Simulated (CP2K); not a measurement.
# HF/3-21G run of SiHCl3 (trichlorosilane)

What is the energy change on altering one bond length of SiHCl3 (trichlorosilane) at HF/3-21G? 

Program for the calculation: CP2K 2026.2.

7 further runs of the same task are left out: 5 that didn't finish, 2 set aside as unsound or not needed.

**The experiment to reproduce.**

NIST CCCBDB quotes, for the gas: dipole moment 0.86 D.

How close the calculation comes is told below.

**1. The system as given**

The species is SiHCl3 (5 atoms), meant as a singlet with charge 0. As SMILES, `Cl[SiH](Cl)Cl`. Geometry: relaxed at PBE0-D4/def2-TZVP.

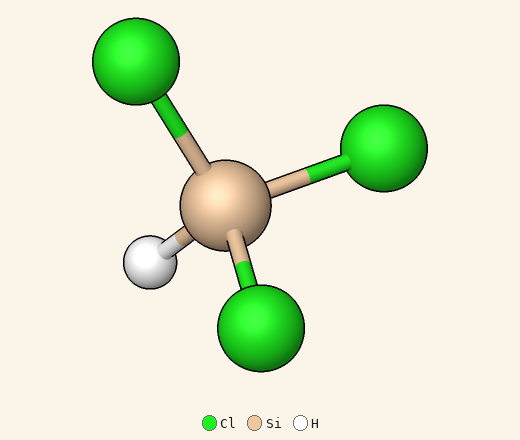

The structure, seen from a chosen angle (chlorine green, silicon light orange, hydrogen white).

**2. A single-point energy at HF/3-21G**

Input file run.inp:

```
&GLOBAL
  PROJECT run
  RUN_TYPE ENERGY
  PRINT_LEVEL MEDIUM
&END GLOBAL

&FORCE_EVAL
  METHOD QUICKSTEP
  &DFT
    BASIS_SET_FILE_NAME ./3_21g.basis
    POTENTIAL_FILE_NAME POTENTIAL
    CHARGE 0
    MULTIPLICITY 1
    &QS
      METHOD GAPW
      EPS_DEFAULT 1.0E-10
    &END QS
    &MGRID
      CUTOFF 280
      REL_CUTOFF 50
      NGRIDS 4
    &END MGRID
    &POISSON
      PERIODIC NONE
      POISSON_SOLVER MULTIPOLE
    &END POISSON
    &SCF
      SCF_GUESS ATOMIC
      EPS_SCF 1.0E-07
      MAX_SCF 150
      ADDED_MOS 3
      &DIAGONALIZATION
        ALGORITHM STANDARD
      &END DIAGONALIZATION
      &MIXING
        METHOD DIRECT_P_MIXING
        ALPHA 0.4
      &END MIXING
    &END SCF
    &XC
      &XC_FUNCTIONAL NONE
      &END XC_FUNCTIONAL
      &HF
        FRACTION 1
        &SCREENING
          EPS_SCHWARZ 1.0E-10
          SCREEN_ON_INITIAL_P F
        &END SCREENING
        &INTERACTION_POTENTIAL
          POTENTIAL_TYPE COULOMB
        &END INTERACTION_POTENTIAL
        &MEMORY
          MAX_MEMORY 1050
        &END MEMORY
      &END HF
    &END XC
    &PRINT
      &MOMENTS
        PERIODIC F
        REFERENCE COM
        MAX_MOMENT 1
      &END MOMENTS
      &MO ON
        ENERGIES T
        OCCUPATION_NUMBERS T
        NDIGITS 6
        &EACH
          QS_SCF 0
        &END EACH
        ADD_LAST NUMERIC
      &END MO
      &LOWDIN ON
      &END LOWDIN
      &HIRSHFELD OFF
      &END HIRSHFELD
    &END PRINT
  &END DFT
  &SUBSYS
    &CELL
      ABC [angstrom] 9.8 10.1 9.6
      PERIODIC NONE
    &END CELL
    &COORD
      Cl     1.690930    -0.571430     0.891880
      Si    -0.081300    -0.012690     0.075440
      Cl     0.017700     1.933700    -0.491290
      Cl    -0.476020    -1.170520    -1.544190
      H     -1.151310    -0.179060     1.068150
    &END COORD
    &TOPOLOGY
      &CENTER_COORDINATES
      &END CENTER_COORDINATES
    &END TOPOLOGY
    &KIND Cl
      BASIS_SET 3-21G
      POTENTIAL ALL
      LEBEDEV_GRID 194
      RADIAL_GRID 100
    &END KIND
    &KIND Si
      BASIS_SET 3-21G
      POTENTIAL ALL
      LEBEDEV_GRID 194
      RADIAL_GRID 100
    &END KIND
    &KIND H
      BASIS_SET 3-21G
      POTENTIAL ALL
      LEBEDEV_GRID 194
      RADIAL_GRID 100
    &END KIND
  &END SUBSYS
&END FORCE_EVAL
```

The run is started by

```bash
OMP_NUM_THREADS=1 cp2k.psmp -i run.inp -o run.out
```

Log:

```text
CP2K| version string:                                       CP2K version 2026.2
[...]
 GLOBAL| Method name                                                        CP2K
[...]
 GLOBAL| Run type                                                         ENERGY
[...]
 DFT| Spin restricted Kohn-Sham (RKS) calculation                            RKS
 DFT| Multiplicity                                                             1
[...]
 DFT| Charge                                                                   0
[...]
 QS| Method:                                                                GAPW
[...]
 QS| Density cutoff [a.u.]:                                                140.0
[...]
 QS| Relative density cutoff [a.u.]:                                        25.0
[...]
                             - Atoms:                                          5
[...]
                             - Spherical basis functions:                     54
[...]
 Number of electrons:                                                         66
[...]
     1 P_Mix/Diag. 0.40E+00    0.8     0.44202420     -1660.6706072209 -1.66E+03
[...]
    14 DIIS/Diag.  0.10E-06    0.2     0.00000009     -1659.9723860235 -6.82E-13
  *** SCF run converged in    14 steps ***
[...]
  Overlap energy of the core charge distribution:               0.00000008021677
  Self energy of the core charge distribution:               -723.59816039372458
  Core Hamiltonian energy:                                   -949.92598027914960
  Hartree energy:                                             195.88235252349500
  Exchange-correlation energy:                                  0.00000000000000
  Hartree-Fock Exchange energy:                              -103.41014807490303
[...]
                     Mulliken Population Analysis
 #  Atom  Element  Kind  Atomic population                           Net charge
       1     Cl       1         17.373929                             -0.373929
       2     Si       2         12.770039                              1.229961
       3     Cl       1         17.372006                             -0.372006
       4     Cl       1         17.373863                             -0.373863
       5     H        3          1.110164                             -0.110164
 # Total charge                             66.000000                 -0.000000
[...]
  Dipole moment [Debye]
    X= -0.1527424E+01 Y= -0.2272356E+00 Z=  0.1416869E+01  Total=      2.0957525
 ENERGY| Total FORCE_EVAL ( QS ) energy [hartree]          -1659.972386023521494
[...]
```

Wall time 4.2 s (1 thread of Arm Neoverse V2, shared host); peak memory 0.5 GiB.

**3. The distorted shape, same level**

Input file qs.inp:

```
&global
  project_name qs
  run_type ENERGY
  print_level MEDIUM
&end
&force_eval
  method QUICKSTEP
  &dft
    basis_set_file_name ./3_21g.basis
    potential_file_name POTENTIAL
    &qs
      method GAPW
      eps_default 1.0E-10
    &end
    &mgrid
      cutoff 280
      rel_cutoff 50
      ngrids 4
    &end
    &poisson
      periodic NONE
      poisson_solver MULTIPOLE
    &end
    &scf
      scf_guess ATOMIC
      eps_scf 1.0E-07
      max_scf 100
      added_mos 3
      &diagonalization
        algorithm STANDARD
      &end
      &mixing
        method DIRECT_P_MIXING
        alpha 0.4
      &end
    &end
    &xc
      &xc_functional NONE
      &end
      &hf
        fraction 1
        &screening
          eps_schwarz 1.0E-10
        &end
        &memory
          max_memory 1050
        &end
      &end
    &end
    &print
      &moments
        periodic F
        reference COM
        max_moment 1
      &end
      &mo ON
        energies T
        occupation_numbers T
        ndigits 6
        &each
          qs_scf 0
        &end
        add_last NUMERIC
      &end
      &lowdin ON
      &end
      &hirshfeld OFF
      &end
    &end
  &end
  &subsys
    &cell
      abc 9.8 11.7 9.6
      periodic NONE
    &end
    &coord
      UNIT bohr
      Cl     3.0457321    -4.0222839     2.5421578
      Si    -0.3032973    -2.9664184     0.9993099
      Cl     0.0334482     3.6541634    -0.9284035
      Cl    -1.0492100    -5.1544000    -2.0613473
      H     -2.3253231    -3.2808121     2.8752599
    &end
    &topology
      &center_coordinates
      &end
    &end
    &kind Cl
      basis_set 3-21G
      potential ALL
      lebedev_grid 194
      radial_grid 100
    &end
    &kind Si
      basis_set 3-21G
      potential ALL
      lebedev_grid 194
      radial_grid 100
    &end
    &kind H
      basis_set 3-21G
      potential ALL
      lebedev_grid 194
      radial_grid 100
    &end
  &end
&end
```

The run is started by

```bash
OMP_NUM_THREADS=1 cp2k.psmp -i qs.inp -o qs.out
```

Log:

```text
CP2K| version string:                                       CP2K version 2026.2
[...]
 GLOBAL| Method name                                                        CP2K
[...]
 GLOBAL| Run type                                                         ENERGY
[...]
 DFT| Spin restricted Kohn-Sham (RKS) calculation                            RKS
 DFT| Multiplicity                                                             1
[...]
 DFT| Charge                                                                   0
[...]
 QS| Method:                                                                GAPW
[...]
 QS| Density cutoff [a.u.]:                                                140.0
[...]
 QS| Relative density cutoff [a.u.]:                                        25.0
[...]
                             - Atoms:                                          5
[...]
                             - Spherical basis functions:                     54
[...]
 Number of electrons:                                                         66
[...]
     1 P_Mix/Diag. 0.40E+00    0.8     0.46315246     -1660.0941375262 -1.66E+03
[...]
    22 DIIS/Diag.  0.60E-07    0.2     0.00000005     -1659.8302471034  1.59E-12
  *** SCF run converged in    22 steps ***
[...]
  Overlap energy of the core charge distribution:               0.00000006903871
  Self energy of the core charge distribution:               -723.59816039372458
  Core Hamiltonian energy:                                   -950.28913780523840
  Hartree energy:                                             196.36581764059642
  Exchange-correlation energy:                                  0.00000000000000
  Hartree-Fock Exchange energy:                              -103.19650816083657
[...]
                     Mulliken Population Analysis
 #  Atom  Element  Kind  Atomic population                           Net charge
       1     Cl       1         17.316515                             -0.316515
       2     Si       2         12.818137                              1.181863
       3     Cl       1         17.484293                             -0.484293
       4     Cl       1         17.316117                             -0.316117
       5     H        3          1.064938                             -0.064938
 # Total charge                             66.000000                 -0.000000
[...]
  Dipole moment [Debye]
    X= -0.1608774E+01 Y= -0.6536977E+01 Z=  0.3048346E+01  Total=      7.3900360
 ENERGY| Total FORCE_EVAL ( QS ) energy [hartree]          -1659.830247103392139
[...]
```

Run time: 6.3 s. Hardware: 1 thread of Arm Neoverse V2, shared host; peak memory 0.54 GiB.

**4. What came out**

At HF/3-21G:

| quantity | value |
| --- | --- |
| first shape: total energy | -1659.97239 Eh |
| first shape: dipole moment | 2.10 D |
| first shape: HOMO energy | -13.25 eV |
| first shape: LUMO energy | 2.98 eV |
| first shape: HOMO–LUMO gap | 16.23 eV |
| distorted shape: total energy | -1659.83025 Eh |
| distorted shape: dipole moment | 7.39 D |
| distorted shape: HOMO energy | -9.75 eV |
| distorted shape: LUMO energy | -3.16 eV |
| distorted shape: HOMO–LUMO gap | 6.60 eV |
| energy change with the Si2–Cl3 bond stretched from 2.030 to 3.653 Å | 3.868 eV |

What this shows: One bond (distorted shape) is far stretched, which a spin-restricted single reference describes badly; a broken-symmetry solution may lie lower. With the Si2–Cl3 bond stretched from 2.030 to 3.653 Å the energy rises by 3.87 eV (373 kJ/mol). The first shape isn't relaxed at this level, so the change isn't measured from a minimum. A restricted reference can't describe the breaking bond well at this length. Experiment gives 0.86 D for the dipole moment (NIST CCCBDB), so the computed value is 1.24 D (144 %) too high.
